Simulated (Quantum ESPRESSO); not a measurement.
# CoSi2: single-point calculation (part 1 of 2)

System: CoSi2 (3 atoms in the cell).
Method: Kohn-Sham DFT of a periodic cell, PBE, SSSP 1.3 efficiency PBE, spin-polarised (Quantum ESPRESSO 7.5).

The structure derives from an entry of the Crystallography Open Database.

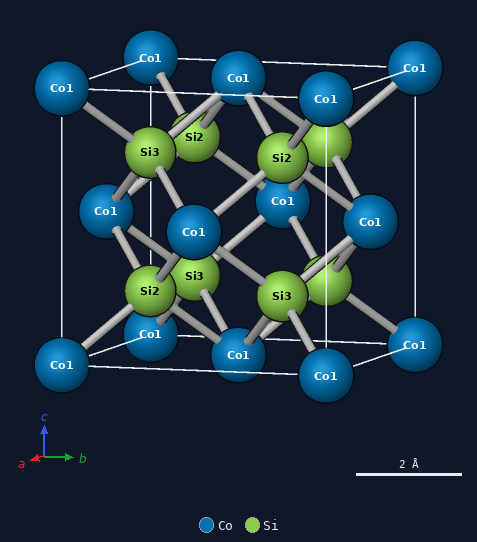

Fig. 1: The structure (ball-and-stick view of the cell 4 times as large as that of the calculation, set on its symmetry axes, seen slightly off an axis; atoms are numbered from 1 in the order of the input). An atom can appear more than once, as a periodic image.

**Input file**
```
&CONTROL
  calculation = 'scf'
  prefix = 'pwscf'
  outdir = './tmp'
  pseudo_dir = './pseudo'
  tprnfor = .true.
  tstress = .true.
  disk_io = 'nowf'
/
&SYSTEM
  ibrav = 0
  nat = 3
  ntyp = 2
  ecutwfc = 55
  ecutrho = 440
  nbnd = 22
  occupations = 'smearing'
  smearing = 'fd'
  degauss = 0.00367493
  nspin = 2
  starting_magnetization(1) = 0.2059
  starting_magnetization(2) = 0
/
&ELECTRONS
  conv_thr = 6d-10
  electron_maxstep = 120
  mixing_beta = 0.3
/
ATOMIC_SPECIES
Co    58.9332 Co_pbe_v1.2.uspp.F.UPF
Si    28.0850 Si.pbe-n-rrkjus_psl.1.0.0.UPF
CELL_PARAMETERS angstrom
   0.0000000000    2.6780000000    2.6780000000
   2.6780000000    0.0000000000    2.6780000000
   2.6780000000    2.6780000000    0.0000000000
ATOMIC_POSITIONS crystal
Co     0.0000000000    0.0000000000    0.0000000000
Si     0.7500000000    0.7500000000    0.7500000000
Si     0.2500000000    0.2500000000    0.2500000000
K_POINTS automatic
9 9 9 0 0 0
```

Hardware: 1 thread of Arm Neoverse V1, 24 GiB of memory available, shared host.

Launched with:
```bash
OMP_NUM_THREADS=1 pw.x -in pw.in > pw.out
```

**Log**
```
This program is part of the open-source Quantum ESPRESSO suite
     for quantum simulation of materials; please cite
         "P. Giannozzi et al., J. Phys.:Condens. Matter 21 395502 (2009);
         "P. Giannozzi et al., J. Phys.:Condens. Matter 29 465901 (2017);
         "P. Giannozzi et al., J. Chem. Phys. 152 154105 (2020);
          URL
     in publications or presentations arising from this work. More details at

     Message from routine setup:
     using ibrav=0 with symmetry is DISCOURAGED, use correct ibrav instead

     G-vector sticks info
     --------------------
     sticks:   dense  smooth     PW     G-vecs:    dense   smooth      PW
     Sum        1555     769    241                40533    14211    2421

     Using Slab Decomposition

     bravais-lattice index     =            0
     lattice parameter (alat)  =       7.1569  a.u.
     unit-cell volume          =     259.2139 (a.u.)^3
     number of atoms/cell      =            3
     number of atomic types    =            2
     number of electrons       =        25.00
     number of Kohn-Sham states=           22
     kinetic-energy cutoff     =      55.0000  Ry
     charge density cutoff     =     440.0000  Ry
     scf convergence threshold =      6.0E-10
     mixing beta               =       0.3000
     number of iterations used =            8  plain     mixing
     Exchange-correlation= PBE
                           (   1   4   3   4   0   0   0)

     celldm(1)=   7.156892  celldm(2)=   0.000000  celldm(3)=   0.000000
     celldm(4)=   0.000000  celldm(5)=   0.000000  celldm(6)=   0.000000

     crystal axes: (cart. coord. in units of alat)
               a(1) = (   0.000000   0.707107   0.707107 )
               a(2) = (   0.707107   0.000000   0.707107 )
               a(3) = (   0.707107   0.707107   0.000000 )

     reciprocal axes: (cart. coord. in units 2 pi/alat)
               b(1) = ( -0.707107  0.707107  0.707107 )
               b(2) = (  0.707107 -0.707107  0.707107 )
               b(3) = (  0.707107  0.707107 -0.707107 )

     PseudoPot. # 1 for Co read from file:
     Co_pbe_v1.2.uspp.F.UPF
     Pseudo is Ultrasoft + core correction, Zval = 17.0
     Generated by new atomic code, or converted to UPF format
     Using radial grid of  863 points,  6 beta functions with:
                l(1) =   0
                l(2) =   0
                l(3) =   1
                l(4) =   1
                l(5) =   2
                l(6) =   2
     Q(r) pseudized with  8 coefficients,  rinner =    1.200   1.200   1.200
                                                       1.200   1.200

     PseudoPot. # 2 for Si read from file:
     Si.pbe-n-rrkjus_psl.1.0.0.UPF
     Pseudo is Ultrasoft + core correction, Zval =  4.0
     Generated using "atomic" code by A. Dal Corso  v.5.1
     Using radial grid of 1141 points,  6 beta functions with:
                l(1) =   0
                l(2) =   0
                l(3) =   1
                l(4) =   1
                l(5) =   2
                l(6) =   2
     Q(r) pseudized with 0 coefficients

     atomic species   valence    mass     pseudopotential
     Co               17.00    58.93320     Co( 1.00)
     Si                4.00    28.08500     Si( 1.00)

     Starting magnetic structure
     atomic species   magnetization
     Co              0.206
     Si              0.000

     48 Sym. Ops., with inversion, found

   Cartesian axes

     site n.     atom                  positions (alat units)
         1        Co     tau(   1) = (   0.0000000   0.0000000   0.0000000  )
         2        Si     tau(   2) = (   1.0606602   1.0606602   1.0606602  )
         3        Si     tau(   3) = (   0.3535534   0.3535534   0.3535534  )

     number of k points=    35  Fermi-Dirac smearing, width (Ry)=  0.0037
                       cart. coord. in units 2pi/alat
        k(    1) = (   0.0000000   0.0000000   0.0000000), wk =   0.0013717
        k(    2) = (   0.0785674   0.0785674  -0.0785674), wk =   0.0109739
        k(    3) = (   0.1571348   0.1571348  -0.1571348), wk =   0.0109739
        k(    4) = (   0.2357023   0.2357023  -0.2357023), wk =   0.0109739
        k(    5) = (   0.3142697   0.3142697  -0.3142697), wk =   0.0109739
        k(    6) = (   0.1571348   0.0000000  -0.0000000), wk =   0.0082305
        k(    7) = (   0.2357023   0.0785674  -0.0785674), wk =   0.0329218
        k(    8) = (   0.3142697   0.1571348  -0.1571348), wk =   0.0329218
        k(    9) = (   0.3928371   0.2357023  -0.2357023), wk =   0.0329218
        k(   10) = (  -0.2357023  -0.3928371   0.3928371), wk =   0.0329218
        k(   11) = (  -0.1571348  -0.3142697   0.3142697), wk =   0.0329218
        k(   12) = (  -0.0785674  -0.2357023   0.2357023), wk =   0.0329218
        k(   13) = (  -0.0000000  -0.1571348   0.1571348), wk =   0.0164609
        k(   14) = (   0.3142697   0.0000000  -0.0000000), wk =   0.0082305
        k(   15) = (   0.3928371   0.0785674  -0.0785674), wk =   0.0329218
        k(   16) = (   0.4714045   0.1571348  -0.1571348), wk =   0.0329218
        k(   17) = (  -0.1571348  -0.4714045   0.4714045), wk =   0.0329218
        k(   18) = (  -0.0785674  -0.3928371   0.3928371), wk =   0.0329218
        k(   19) = (  -0.0000000  -0.3142697   0.3142697), wk =   0.0164609
        k(   20) = (   0.4714045   0.0000000  -0.0000000), wk =   0.0082305
        k(   21) = (   0.5499719   0.0785674  -0.0785674), wk =   0.0329218
        k(   22) = (  -0.0785674  -0.5499719   0.5499719), wk =   0.0329218
        k(   23) = (  -0.0000000  -0.4714045   0.4714045), wk =   0.0164609
        k(   24) = (   0.6285394   0.0000000  -0.0000000), wk =   0.0082305
        k(   25) = (  -0.0000000  -0.6285394   0.6285394), wk =   0.0164609
        k(   26) = (   0.3142697   0.1571348  -0.0000000), wk =   0.0329218
        k(   27) = (   0.3928371   0.2357023  -0.0785674), wk =   0.0658436
        k(   28) = (  -0.2357023  -0.3928371   0.5499719), wk =   0.0658436
        k(   29) = (   0.4714045   0.1571348  -0.0000000), wk =   0.0329218
        k(   30) = (  -0.1571348  -0.4714045   0.6285394), wk =   0.0658436
        k(   31) = (  -0.0785674  -0.3928371   0.5499719), wk =   0.0658436
        k(   32) = (  -0.0000000  -0.3142697   0.4714045), wk =   0.0329218
        k(   33) = (  -0.0785674  -0.5499719   0.7071068), wk =   0.0329218
        k(   34) = (  -0.0000000  -0.4714045   0.6285394), wk =   0.0329218
        k(   35) = (  -0.0785674  -0.3928371   0.7071068), wk =   0.0329218

     Dense  grid:    40533 G-vectors     FFT dimensions: (  48,  48,  48)

     Smooth grid:    14211 G-vectors     FFT dimensions: (  36,  36,  36)

     Check: negative core charge=   -0.000011
     Generating pointlists ...
     new r_m :   0.2526 (alat units)  1.8079 (a.u.) for type    1
     new r_m :   0.2526 (alat units)  1.8079 (a.u.) for type    2

     Initial potential from superposition of free atoms

     starting charge      23.9989, renormalised to      25.0000
     Starting wfcs are   21 randomized atomic wfcs +    1 random wfcs

     Self-consistent Calculation

     iteration #  1     ecut=    55.00 Ry     beta= 0.30
     Davidson diagonalization with overlap
     ethr =  1.00E-02,  avg # of iterations =  6.1

     total energy              =    -315.67914688 Ry
     estimated scf accuracy    <      15.52275011 Ry

     total magnetization       =     1.59 Bohr mag/cell
     absolute magnetization    =     1.90 Bohr mag/cell

     iteration #  2     ecut=    55.00 Ry     beta= 0.30
     Davidson diagonalization with overlap
     ethr =  1.00E-02,  avg # of iterations =  3.0

     total energy              =    -320.82234607 Ry
     estimated scf accuracy    <      14.61044630 Ry

     total magnetization       =     0.19 Bohr mag/cell
     absolute magnetization    =     0.22 Bohr mag/cell

     iteration #  3     ecut=    55.00 Ry     beta= 0.30
     Davidson diagonalization with overlap
     ethr =  1.00E-02,  avg # of iterations =  2.0

     total energy              =    -321.20095115 Ry
     estimated scf accuracy    <       2.14860926 Ry

     total magnetization       =     0.28 Bohr mag/cell
     absolute magnetization    =     0.55 Bohr mag/cell

     iteration #  4     ecut=    55.00 Ry     beta= 0.30
     Davidson diagonalization with overlap
     ethr =  8.59E-03,  avg # of iterations =  1.0

     total energy              =    -321.40975629 Ry
     estimated scf accuracy    <       0.12183713 Ry

     total magnetization       =     0.47 Bohr mag/cell
     absolute magnetization    =     0.91 Bohr mag/cell

     iteration #  5     ecut=    55.00 Ry     beta= 0.30
     Davidson diagonalization with overlap
     ethr =  4.87E-04,  avg # of iterations =  2.4

     total energy              =    -321.23628294 Ry
     estimated scf accuracy    <       1.81750190 Ry

     total magnetization       =     0.08 Bohr mag/cell
     absolute magnetization    =     0.30 Bohr mag/cell

     iteration #  6     ecut=    55.00 Ry     beta= 0.30
     Davidson diagonalization with overlap
     ethr =  4.87E-04,  avg # of iterations =  2.1

     total energy              =    -321.43055259 Ry
     estimated scf accuracy    <       0.03008172 Ry

     total magnetization       =     0.16 Bohr mag/cell
     absolute magnetization    =     0.37 Bohr mag/cell

     iteration #  7     ecut=    55.00 Ry     beta= 0.30
     Davidson diagonalization with overlap
     ethr =  1.20E-04,  avg # of iterations =  1.7

     total energy              =    -321.43239559 Ry
     estimated scf accuracy    <       0.03884434 Ry

     total magnetization       =     0.18 Bohr mag/cell
     absolute magnetization    =     0.41 Bohr mag/cell

     iteration #  8     ecut=    55.00 Ry     beta= 0.30
     Davidson diagonalization with overlap
     ethr =  1.20E-04,  avg # of iterations =  1.6

     total energy              =    -321.41484509 Ry
     estimated scf accuracy    <       0.09641781 Ry

     total magnetization       =     0.07 Bohr mag/cell
     absolute magnetization    =     0.17 Bohr mag/cell

     iteration #  9     ecut=    55.00 Ry     beta= 0.30
     Davidson diagonalization with overlap
     ethr =  1.20E-04,  avg # of iterations =  1.7

     total energy              =    -321.43047610 Ry
     estimated scf accuracy    <       0.01156138 Ry

     total magnetization       =    -0.00 Bohr mag/cell
     absolute magnetization    =     0.03 Bohr mag/cell

     iteration # 10     ecut=    55.00 Ry     beta= 0.30
     Davidson diagonalization with overlap
     ethr =  4.62E-05,  avg # of iterations =  1.6

     total energy              =    -321.42733729 Ry
     estimated scf accuracy    <       0.01026923 Ry

     total magnetization       =    -0.00 Bohr mag/cell
     absolute magnetization    =     0.03 Bohr mag/cell

     iteration # 11     ecut=    55.00 Ry     beta= 0.30
     Davidson diagonalization with overlap
     ethr =  4.11E-05,  avg # of iterations =  1.5

     total energy              =    -321.42810968 Ry
     estimated scf accuracy    <       0.00736047 Ry

     total magnetization       =     0.02 Bohr mag/cell
     absolute magnetization    =     0.08 Bohr mag/cell

     iteration # 12     ecut=    55.00 Ry     beta= 0.30
     Davidson diagonalization with overlap
     ethr =  2.94E-05,  avg # of iterations =  1.6

     total energy              =    -321.42924219 Ry
     estimated scf accuracy    <       0.00065486 Ry

     total magnetization       =    -0.02 Bohr mag/cell
     absolute magnetization    =     0.02 Bohr mag/cell

     iteration # 13     ecut=    55.00 Ry     beta= 0.30
     Davidson diagonalization with overlap
     ethr =  2.62E-06,  avg # of iterations =  3.4

     total energy              =    -321.42924217 Ry
     estimated scf accuracy    <       0.00040441 Ry

     total magnetization       =     0.00 Bohr mag/cell
     absolute magnetization    =     0.02 Bohr mag/cell

     iteration # 14     ecut=    55.00 Ry     beta= 0.30
     Davidson diagonalization with overlap
     ethr =  1.62E-06,  avg # of iterations =  1.5

     total energy              =    -321.42920099 Ry
     estimated scf accuracy    <       0.00011094 Ry

     total magnetization       =     0.00 Bohr mag/cell
     absolute magnetization    =     0.01 Bohr mag/cell

     iteration # 15     ecut=    55.00 Ry     beta= 0.30
     Davidson diagonalization with overlap
     ethr =  4.44E-07,  avg # of iterations =  2.0

     total energy              =    -321.42920200 Ry
     estimated scf accuracy    <       0.00026865 Ry

     total magnetization       =     0.00 Bohr mag/cell
     absolute magnetization    =     0.01 Bohr mag/cell

     iteration # 16     ecut=    55.00 Ry     beta= 0.30
     Davidson diagonalization with overlap
     ethr =  4.44E-07,  avg # of iterations =  2.0

     total energy              =    -321.42924189 Ry
     estimated scf accuracy    <       0.00002664 Ry

     total magnetization       =     0.00 Bohr mag/cell
     absolute magnetization    =     0.00 Bohr mag/cell

     iteration # 17     ecut=    55.00 Ry     beta= 0.30
     Davidson diagonalization with overlap
     ethr =  1.07E-07,  avg # of iterations =  1.0

     total energy              =    -321.42924254 Ry
     estimated scf accuracy    <       0.00000603 Ry

     total magnetization       =     0.00 Bohr mag/cell
     absolute magnetization    =     0.00 Bohr mag/cell

     iteration # 18     ecut=    55.00 Ry     beta= 0.30
     Davidson diagonalization with overlap
     ethr =  2.41E-08,  avg # of iterations =  1.0

     total energy              =    -321.42924282 Ry
     estimated scf accuracy    <       0.00000054 Ry

     total magnetization       =     0.00 Bohr mag/cell
     absolute magnetization    =     0.00 Bohr mag/cell

     iteration # 19     ecut=    55.00 Ry     beta= 0.30
     Davidson diagonalization with overlap
     ethr =  2.16E-09,  avg # of iterations =  1.5

     total energy              =    -321.42924289 Ry
     estimated scf accuracy    <       0.00000004 Ry

     total magnetization       =     0.00 Bohr mag/cell
     absolute magnetization    =     0.00 Bohr mag/cell

     iteration # 20     ecut=    55.00 Ry     beta= 0.30
     Davidson diagonalization with overlap
     ethr =  1.69E-10,  avg # of iterations =  1.9

     Magnetic moment per site  (integrated on atomic sphere of radius R)
     atom   1 (R=0.253)  charge= 15.4911  magn=  0.0000
     atom   2 (R=0.253)  charge=  1.7346  magn= -0.0000
     atom   3 (R=0.253)  charge=  1.7346  magn= -0.0000

     End of self-consistent calculation

 ------ SPIN UP ------------

          k = 0.0000 0.0000 0.0000 (  1807 PWs)   bands (ev):

   -81.9767 -45.2976 -45.2976 -45.2976  -0.3425   8.7170   8.7170   8.7170
    10.8910  10.8910  13.5491  16.2266  16.2266  16.2266  16.2432  16.2432
    16.2432  18.4583  18.4583  18.4583  21.0076  21.0076

          k = 0.0786 0.0786-0.0786 (  1796 PWs)   bands (ev):

   -81.9767 -45.2979 -45.2977 -45.2977  -0.1550   8.2596   8.7831   8.7831
    10.8372  10.8372  13.5733  14.5344  15.2401  15.2401  17.1946  17.1946
    18.0433  18.0433  18.1234  18.2427  22.0534  22.0534

          k = 0.1571 0.1571-0.1571 (  1793 PWs)   bands (ev):

   -81.9767 -45.2987 -45.2978 -45.2978   0.4011   7.1179   8.9504   8.9504
    10.7532  10.7532  12.2680  14.2477  14.2477  14.8999  16.8545  16.8545
    17.5296  19.0640  19.0640  19.9106  24.0864  24.0864

          k = 0.2357 0.2357-0.2357 (  1820 PWs)   bands (ev):

   -81.9767 -45.2996 -45.2980 -45.2980   1.3038   5.6217   9.1219   9.1219
    10.8179  10.8179  11.2016  13.2525  13.2525  15.3939  16.4344  16.4344
    17.1663  20.7828  20.7828  21.5109  26.3610  26.3610

          k = 0.3143 0.3143-0.3143 (  1787 PWs)   bands (ev):

   -81.9766 -45.3001 -45.2981 -45.2981   2.4928   4.0662   9.2035   9.2035
    10.6926  11.0988  11.0988  12.4570  12.4570  15.4882  16.2540  16.2540
    17.1478  22.6395  22.6395  23.2997  25.7690  25.9727

          k = 0.1571 0.0000-0.0000 (  1812 PWs)   bands (ev):

   -81.9767 -45.2979 -45.2978 -45.2978  -0.0925   8.2963   8.7278   8.7278
    10.6525  10.9551  13.8279  14.3505  14.3505  15.2555  16.7829  17.0173
    18.4522  18.4522  18.7775  18.7775  21.0352  22.8153

          k = 0.2357 0.0786-0.0786 (  1799 PWs)   bands (ev):

   -81.9767 -45.2985 -45.2979 -45.2979   0.3406   7.5098   8.7990   8.8772
    10.3830  10.9892  12.6752  13.5434  14.1206  14.8205  16.8316  17.1812
    18.1899  18.6580  19.9094  20.1530  22.2135  24.3477

          k = 0.3143 0.1571-0.1571 (  1797 PWs)   bands (ev):

   -81.9767 -45.2993 -45.2980 -45.2980   1.1281   6.2037   8.9499   9.0400
    10.2132  11.0592  11.3800  12.7950  13.3742  15.0109  17.1786  17.3912
    17.7558  18.6674  21.5558  21.9323  24.3315  26.3992

          k = 0.3928 0.2357-0.2357 (  1787 PWs)   bands (ev):

   -81.9766 -45.3000 -45.2982 -45.2981   2.2298   4.6854   9.0108   9.1213
    10.1859  10.9049  11.2020  12.1951  12.5774  15.0716  16.8446  17.3508
    17.8480  20.1157  23.2286  23.7102  25.3832  25.6226

          k =-0.2357-0.3928 0.3928 (  1775 PWs)   bands (ev):

   -81.9766 -45.3001 -45.2983 -45.2981   3.0414   3.7521   8.8355   9.2815
    10.2421  10.9443  11.1469  12.0321  12.3494  15.1569  16.5448  17.1583
    18.0889  22.1292  22.4671  22.9843  26.2847  26.5529

          k =-0.1571-0.3143 0.3143 (  1795 PWs)   bands (ev):

   -81.9766 -45.2998 -45.2983 -45.2980   1.8320   5.1862   8.6804   9.3752
    10.5051  10.6902  11.1522  12.1892  13.1676  15.4051  16.4281  16.7647
    18.4589  20.5059  20.9604  23.7230  24.7997  26.6434

          k =-0.0786-0.2357 0.2357 (  1797 PWs)   bands (ev):
```

The PBE single point behind this (3 atoms in its input) took 2 min on one thread of Arm Neoverse V1. The machine was shared, so the time is rough.
